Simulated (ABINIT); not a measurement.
Hubbard response calculation, with input and output: YNiC2 (part 1 of 4)

- system: YNiC2 (Amm2, 4 atoms in the cell)
- method: Kohn-Sham DFT of a periodic cell, PBEsol, DFT+U, unnamed-code PAW PBE default generated set, frozen core, spin-polarised (ABINIT 10.8.3)

The structure derives from a Materials Project entry.

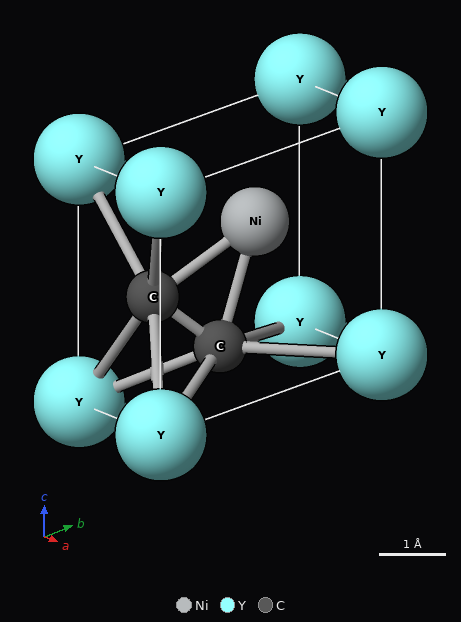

**Figure 1.** The structure (ball-and-stick view of the cell of the calculation, seen slightly off an axis). Near neighbours in the crystal (not all of them lie inside the picture): Ni has 4 C at 1.93 to 1.98 Å; Y has 8 C at 2.64 to 2.67 Å; C has 1 C at 1.37 Å, 2 Ni at 1.93 to 1.98 Å and 4 Y at 2.64 to 2.67 Å.

## Summary

```json
{"quantity": "outcome", "value": "converged"}
{"quantity": "space group (tolerance 0.01 Å)", "value": "Amm2 (38)"}
{"quantity": "electrons treated", "value": "37"}
{"quantity": "free energy", "value": "−6012.9352 eV"}
{"quantity": "Fermi energy of the self-consistent step", "value": "9.096 eV"}
{"quantity": "gap on the k-point mesh", "value": "none (metallic)"}
{"quantity": "net moment of the cell", "value": "0.00 μB"}
{"quantity": "pressure", "value": "−4.24 GPa"}
{"quantity": "largest force (length of the vector)", "value": "0.251 eV/Å"}
{"quantity": "hardware", "value": "1 thread of Arm Neoverse V1, 24 GiB of memory available, shared host"}
{"quantity": "wall time", "value": "14 min"}
{"quantity": "peak memory", "value": "0.4 GiB"}
```

## Notes

Points of doubt noted for this run: cell small for linear response; moments collapsed; PAW spheres overlap.

## Input file
```
ndtset 3

pp_dirpath "./"
pseudos "Ni.GGA_PBE-dft.xml, Y.GGA_PBE-dft.xml, C.GGA_PBE-dft.xml"

acell 3*1.0 Angstrom
rprim
     3.6105177600     0.0000000000     0.0000000000
     0.0000000000     2.2427958100     2.9912346600
     0.0000000000    -2.2427958100     2.9912346600
ntypat 3
znucl 28 39 6
natom 4
typat 1 2 3 3
chkprim 0
chksymtnons 0
tolsym 1.0e-6
xred
            1/2   0.6134320900   0.6134320900
            0.0   0.0031364700   0.0031364700
            1/2   0.1505910600   0.4558403800
            1/2   0.4558403800   0.1505910600

ecut 14.0
pawecutdg 28.0
pawovlp -1

kptopt 2
ngkpt 4 4 4
nshiftk 1
shiftk 0.0 0.0 0.0

ixc -116133

nband 23
occopt 3
tsmear 0.00183747

nsppol 2
spinat
     0.0000000000     0.0000000000     1.0000000000
     0.0000000000     0.0000000000     0.0000000000
     0.0000000000     0.0000000000     0.0000000000
     0.0000000000     0.0000000000     0.0000000000
nsym 1

usepawu 1
lpawu 2 -1 -1
upawu 0.0 0.0 0.0 eV
jpawu 0.0 0.0 0.0 eV
dmatpuopt 3

nstep 120
tolvrs 1.0e-9

prteig 0
prtebands 0
prtden 0
prtwf 0

irdwfk 1
macro_uj 1
pawujat 1
pawujv1 -0.1 eV
pawujv2 0.05 eV
pawujv3 0.1 eV
```

## File gs.abi
```
pp_dirpath "./"
pseudos "Ni.GGA_PBE-dft.xml, Y.GGA_PBE-dft.xml, C.GGA_PBE-dft.xml"

acell 3*1.0 Angstrom
rprim
     3.6105177600     0.0000000000     0.0000000000
     0.0000000000     2.2427958100     2.9912346600
     0.0000000000    -2.2427958100     2.9912346600
ntypat 3
znucl 28 39 6
natom 4
typat 1 2 3 3
chkprim 0
chksymtnons 0
tolsym 1.0e-6
xred
            1/2   0.6134320900   0.6134320900
            0.0   0.0031364700   0.0031364700
            1/2   0.1505910600   0.4558403800
            1/2   0.4558403800   0.1505910600

ecut 14.0
pawecutdg 28.0
pawovlp -1

kptopt 2
ngkpt 4 4 4
nshiftk 1
shiftk 0.0 0.0 0.0

ixc -116133

nband 23
occopt 3
tsmear 0.00183747

nsppol 2
spinat
     0.0000000000     0.0000000000     1.0000000000
     0.0000000000     0.0000000000     0.0000000000
     0.0000000000     0.0000000000     0.0000000000
     0.0000000000     0.0000000000     0.0000000000
nsym 1

usepawu 1
lpawu 2 -1 -1
upawu 0.0 0.0 0.0 eV
jpawu 0.0 0.0 0.0 eV
dmatpuopt 3

nstep 120
tolvrs 1.0e-9

prteig 0
prtebands 0
prtden 0
```

Command:
```bash
abinit gs.abi > log 2>&1
ln -s gso_WFK runi_DS1_WFK
ln -s gso_WFK runi_DS2_WFK
ln -s gso_WFK runi_DS3_WFK
abinit run.abi > log 2>&1
lruj runo_DS1_LRUJ.nc runo_DS2_LRUJ.nc runo_DS3_LRUJ.nc > lruj.log 2>&1
```

## Log
```
.Version 10.8.3 of ABINIT
 DATASET    1 : space group P1 (#  1); Bravais aP (primitive triclinic)
================================================================================
 Values of the parameters that define the memory need for DATASET  1.
     intxc =       0    ionmov =       0      iscf =      17    lmnmax =      31
     lnmax =       9     mgfft =      24  mpssoang =       4    mqgrid =    3001
     natom =       4  nloc_mem =       2    nspden =       2   nspinor =       1
    nsppol =       2      nsym =       1    n1xccc =       1    ntypat =       3
    occopt =       3   xclevel =       2
       mpw =         824          nfft =       13824          nkpt =          36
 PAW method is used; the additional fine FFT grid is defined by:
   mgfftf=        36    nfftf =     46656
================================================================================
================================================================================

 DATASET    2 : space group P1 (#  1); Bravais aP (primitive triclinic)
================================================================================
 Values of the parameters that define the memory need for DATASET  2.
     intxc =       0    ionmov =       0      iscf =      17    lmnmax =      31
     lnmax =       9     mgfft =      24  mpssoang =       4    mqgrid =    3001
     natom =       4  nloc_mem =       2    nspden =       2   nspinor =       1
    nsppol =       2      nsym =       1    n1xccc =       1    ntypat =       3
    occopt =       3   xclevel =       2
       mpw =         824          nfft =       13824          nkpt =          36
 PAW method is used; the additional fine FFT grid is defined by:
   mgfftf=        36    nfftf =     46656
================================================================================
================================================================================

 DATASET    3 : space group P1 (#  1); Bravais aP (primitive triclinic)
================================================================================
 Values of the parameters that define the memory need for DATASET  3.
     intxc =       0    ionmov =       0      iscf =      17    lmnmax =      31
     lnmax =       9     mgfft =      24  mpssoang =       4    mqgrid =    3001
     natom =       4  nloc_mem =       2    nspden =       2   nspinor =       1
    nsppol =       2      nsym =       1    n1xccc =       1    ntypat =       3
    occopt =       3   xclevel =       2
       mpw =         824          nfft =       13824          nkpt =          36
 PAW method is used; the additional fine FFT grid is defined by:
   mgfftf=        36    nfftf =     46656
================================================================================
================================================================================

--------------------------------------------------------------------------------
------------- Echo of variables that govern the present computation ------------
--------------------------------------------------------------------------------
 -outvars: echo values of preprocessed input variables --------
            acell      1.8897261259E+00  1.8897261259E+00  1.8897261259E+00 Bohr
              amu      5.86900000E+01  8.89058500E+01  1.20110000E+01
         atvshift1      -0.00367   -0.00367   -0.00367   -0.00367   -0.00367
                        -0.00367   -0.00367   -0.00367   -0.00367   -0.00367
                         0.00000    0.00000    0.00000    0.00000    0.00000
                         0.00000    0.00000    0.00000    0.00000    0.00000
                         0.00000    0.00000    0.00000    0.00000    0.00000
                         0.00000    0.00000    0.00000    0.00000    0.00000
                         0.00000    0.00000    0.00000    0.00000    0.00000
                         0.00000    0.00000    0.00000    0.00000    0.00000
         atvshift2       0.00184    0.00184    0.00184    0.00184    0.00184
                         0.00184    0.00184    0.00184    0.00184    0.00184
                         0.00000    0.00000    0.00000    0.00000    0.00000
                         0.00000    0.00000    0.00000    0.00000    0.00000
                         0.00000    0.00000    0.00000    0.00000    0.00000
                         0.00000    0.00000    0.00000    0.00000    0.00000
                         0.00000    0.00000    0.00000    0.00000    0.00000
                         0.00000    0.00000    0.00000    0.00000    0.00000
         atvshift3       0.00367    0.00367    0.00367    0.00367    0.00367
                         0.00367    0.00367    0.00367    0.00367    0.00367
                         0.00000    0.00000    0.00000    0.00000    0.00000
                         0.00000    0.00000    0.00000    0.00000    0.00000
                         0.00000    0.00000    0.00000    0.00000    0.00000
                         0.00000    0.00000    0.00000    0.00000    0.00000
                         0.00000    0.00000    0.00000    0.00000    0.00000
                         0.00000    0.00000    0.00000    0.00000    0.00000
          chkprim           0
      chksymtnons           0
           diemix      4.50000000E-01
        dmatpuopt           3
             ecut      1.40000000E+01 Hartree
           irdwfk           1
              ixc     -116133
           jdtset        1    2    3
           kptopt           2
         kptrlatt        4    0    0      0    4    0      0    0    4
          kptrlen      2.72915590E+01
            lpawu           2      -1      -1
         macro_uj        1
            natom           4
            nband          23
        natvshift        5
           ndtset           3
            ngfft          24      24      24
          ngfftdg          36      36      36
             nkpt          36
           nspden           2
           nsppol           2
            nstep         120
             nsym           1
           ntypat           3
           occopt           3
        pawecutdg      2.80000000E+01 Hartree
          pawovlp     -1.0000000000E+00
           pawujv1    -3.6749322176E-03 Hartree
           pawujv2     1.8374661088E-03 Hartree
           pawujv3     3.6749322176E-03 Hartree
         pawxcdev           0
           prtden           0
        prtebands           0
           prteig           0
            prtwf           0
            rprim      3.6105177600E+00  0.0000000000E+00  0.0000000000E+00
                       0.0000000000E+00  2.2427958100E+00  2.9912346600E+00
                       0.0000000000E+00 -2.2427958100E+00  2.9912346600E+00
          spgroup           1
           spinat      0.0000000000E+00  0.0000000000E+00  1.0000000000E+00
                       0.0000000000E+00  0.0000000000E+00  0.0000000000E+00
                       0.0000000000E+00  0.0000000000E+00  0.0000000000E+00
                       0.0000000000E+00  0.0000000000E+00  0.0000000000E+00
           tolsym      1.00000000E-06
           tolvrs      1.00000000E-09
           tsmear      1.83747000E-03 Hartree
            typat      1  2  3  3
          usepawu           1
           useylm           1
           xangst      1.8052588800E+00  9.2360224702E-17  3.6698386583E+00
                       0.0000000000E+00 -1.9267861349E-19  1.8763835548E-02
                       1.8052588800E+00 -6.8461189590E-01  1.8139787422E+00
                       1.8052588800E+00  6.8461189590E-01  1.8139787422E+00
            xcart      3.4114448696E+00  1.7453552961E-16  6.9349899905E+00
                       0.0000000000E+00 -3.6410980982E-19  3.5458510257E-02
                       3.4114448696E+00 -1.2937289858E+00  3.4279230211E+00
                       3.4114448696E+00  1.2937289858E+00  3.4279230211E+00
             xred      5.0000000000E-01  6.1343209000E-01  6.1343209000E-01
                       0.0000000000E+00  3.1364700000E-03  3.1364700000E-03
                       5.0000000000E-01  1.5059106000E-01  4.5584038000E-01
                       5.0000000000E-01  4.5584038000E-01  1.5059106000E-01
            znucl       28.00000   39.00000    6.00000

================================================================================

 chkinp: Checking input parameters for consistency, jdtset=   1.

 chkinp: Checking input parameters for consistency, jdtset=   2.

 chkinp: Checking input parameters for consistency, jdtset=   3.

================================================================================
== DATASET  1 ==================================================================

--- !DatasetInfo
iteration_state: {dtset: 1, }
dimensions: {natom: 4, nkpt: 36, mband: 23, nsppol: 2, nspinor: 1, nspden: 2, mpw: 824, }
cutoff_energies: {ecut:  14.0, pawecutdg:  28.0, }
electrons: {nelect:   3.70000000E+01, charge:   0.00000000E+00, occopt:   3.00000000E+00, tsmear:   1.83747000E-03, }
meta: {optdriver: 0, ionmov: 0, optcell: 0, iscf: 17, paral_kgb: 0, }
...

 Real(R)+Recip(G) space primitive vectors, cartesian coordinates (Bohr,Bohr^-1):
 R(1)=  6.8228897  0.0000000  0.0000000  G(1)=  0.1465655  0.0000000  0.0000000
 R(2)=  0.0000000  4.2382698  5.6526143  G(2)=  0.0000000  0.1179727  0.0884546
 R(3)=  0.0000000 -4.2382698  5.6526143  G(3)=  0.0000000 -0.1179727  0.0884546
 Unit cell volume ucvol=  3.2691610E+02 bohr^3
 Angles (23,13,12)=  7.37243430E+01  9.00000000E+01  9.00000000E+01 degrees

 Coarse grid specifications (used for wave-functions):

 getcut: wavevector=  0.0000  0.0000  0.0000  ngfft=  24  24  24
         ecut(hartree)=     14.000   => boxcut(ratio)=   2.01782

 Fine grid specifications (used for densities):

 getcut: wavevector=  0.0000  0.0000  0.0000  ngfft=  36  36  36
         ecut(hartree)=     28.000   => boxcut(ratio)=   2.13917

--- Pseudopotential description ------------------------------------------------
- pspini: atom type   1  psp file is ./Ni.GGA_PBE-dft.xml
 Pseudopotential format is: paw10
 basis_size (lnmax)=  9 (lmn_size= 31), orbitals=   0   0   0   1   1   2   2   2   3
 Spheres core radius: rc_sph= 2.61160150
 Shapefunction is NUMERIC type: directly read from atomic data file
 Radius for shape functions =  2.61160150
 Compensation charge density is not taken into account in XC energy/potential

- pspini: atom type   2  psp file is ./Y.GGA_PBE-dft.xml
 Pseudopotential format is: paw10
 basis_size (lnmax)=  8 (lmn_size= 26), orbitals=   0   0   0   1   1   2   2   3
 Spheres core radius: rc_sph= 2.63805767
 Shapefunction is NUMERIC type: directly read from atomic data file
 Radius for shape functions =  2.63805767
 Compensation charge density is not taken into account in XC energy/potential

- pspini: atom type   3  psp file is ./C.GGA_PBE-dft.xml
 Pseudopotential format is: paw10
 basis_size (lnmax)=  5 (lmn_size= 13), orbitals=   0   0   1   1   2
 Spheres core radius: rc_sph= 2.00310969
 Shapefunction is NUMERIC type: directly read from atomic data file
 Radius for shape functions =  2.00310969
 Compensation charge density is not taken into account in XC energy/potential

   2.12670840E+03                                ecore*ucvol(ha*bohr**3)
--------------------------------------------------------------------------------

-inwffil : will read wavefunctions from disk file runi_DS1_WFK

 ******************************************
 DFT+U Method used: FLL
 ******************************************

================================================================================

--- !BeginCycle
iteration_state: {dtset: 1, }
solver: {iscf: 17, nstep: 120, nline: 4, wfoptalg: 10, }
tolerances: {tolvrs: 1.00E-09, }
...

     iter   Etot(hartree)      deltaE(h)  residm     nres2   difmagsph maxmagsph
 ETOT  1  -221.00268956305    -2.210E+02 2.343E-04 4.999E-02 7.316E-07 7.316E-07
 ETOT  2  -221.00288071456    -1.912E-04 1.412E-04 2.578E-01 1.886E-06 1.154E-06
 ETOT  3  -221.00261927475     2.614E-04 1.027E-04 5.841E-04 1.074E-05 9.632E-06
 ETOT  4  -221.00263638008    -1.711E-05 1.643E-04 1.281E-04 8.305E-06 1.374E-06
 ETOT  5  -221.00263567477     7.053E-07 7.335E-05 7.142E-05 4.278E-07 9.553E-07
 ETOT  6  -221.00263547266     2.021E-07 1.545E-04 2.262E-05 5.179E-07 9.668E-07
 ETOT  7  -221.00263541213     6.053E-08 7.039E-05 1.069E-05 9.857E-08 9.100E-07
 ETOT  8  -221.00263536490     4.723E-08 1.379E-04 5.612E-06 2.521E-07 7.694E-07
 ETOT  9  -221.00263534802     1.688E-08 6.282E-05 2.428E-07 2.855E-07 4.838E-07
 ETOT 10  -221.00263534861    -5.906E-10 1.209E-04 8.886E-08 1.064E-07 4.269E-07
 ETOT 11  -221.00263534858     3.683E-11 5.447E-05 2.456E-08 7.688E-08 3.500E-07
 ETOT 12  -221.00263534851     6.892E-11 1.018E-04 6.477E-10 1.118E-07 2.382E-07

 At SCF step   12       nres2   =  6.48E-10 < tolvrs=  1.00E-09 =>converged.

 Cartesian components of stress tensor (hartree/bohr^3)
  sigma(1 1)=  1.71453486E-04  sigma(3 2)=  3.40361051E-12
  sigma(2 2)=  1.10319773E-04  sigma(3 1)=  3.94398743E-11
  sigma(3 3)=  1.62672733E-04  sigma(2 1)=  1.16974687E-12

--- !ResultsGS
iteration_state: {dtset: 1, }
comment   : Summary of ground state results
lattice_vectors:
- [  6.8228897,   0.0000000,   0.0000000, ]
- [  0.0000000,   4.2382698,   5.6526143, ]
- [  0.0000000,  -4.2382698,   5.6526143, ]
lattice_lengths: [   6.82289,    7.06505,    7.06505, ]
lattice_angles: [ 73.724,  90.000,  90.000, ] # degrees, (23, 13, 12)
lattice_volume:   3.2691610E+02
convergence: {deltae:  6.892E-11, res2:  6.477E-10, residm:  1.018E-04, diffor: null, }
etotal    :  -2.21002635E+02
entropy   :   0.00000000E+00
fermie    :   3.33860227E-01
cartesian_stress_tensor: # hartree/bohr^3
- [  1.71453486E-04,   1.16974687E-12,   3.94398743E-11, ]
- [  1.16974687E-12,   1.10319773E-04,   3.40361051E-12, ]
- [  3.94398743E-11,   3.40361051E-12,   1.62672733E-04, ]
pressure_GPa:  -4.3587E+00
xred      :
- [  5.0000E-01,   6.1343E-01,   6.1343E-01, Ni]
- [  0.0000E+00,   3.1365E-03,   3.1365E-03,  Y]
- [  5.0000E-01,   1.5059E-01,   4.5584E-01,  C]
- [  5.0000E-01,   4.5584E-01,   1.5059E-01,  C]
cartesian_forces: # hartree/bohr
- [  1.94184966E-08,   8.47394638E-09,   2.26632687E-03, ]
- [ -7.12855818E-09,  -4.00410832E-09,  -5.47022668E-04, ]
- [ -4.75039754E-09,  -4.50987270E-03,  -8.59652911E-04, ]
- [ -7.53954085E-09,   4.50986823E-03,  -8.59651296E-04, ]
force_length_stats: {min:   5.47022668E-04, max:   4.59107339E-03, mean:   2.99887291E-03, }
...

 Integrated electronic and magnetization densities in atomic spheres:
```
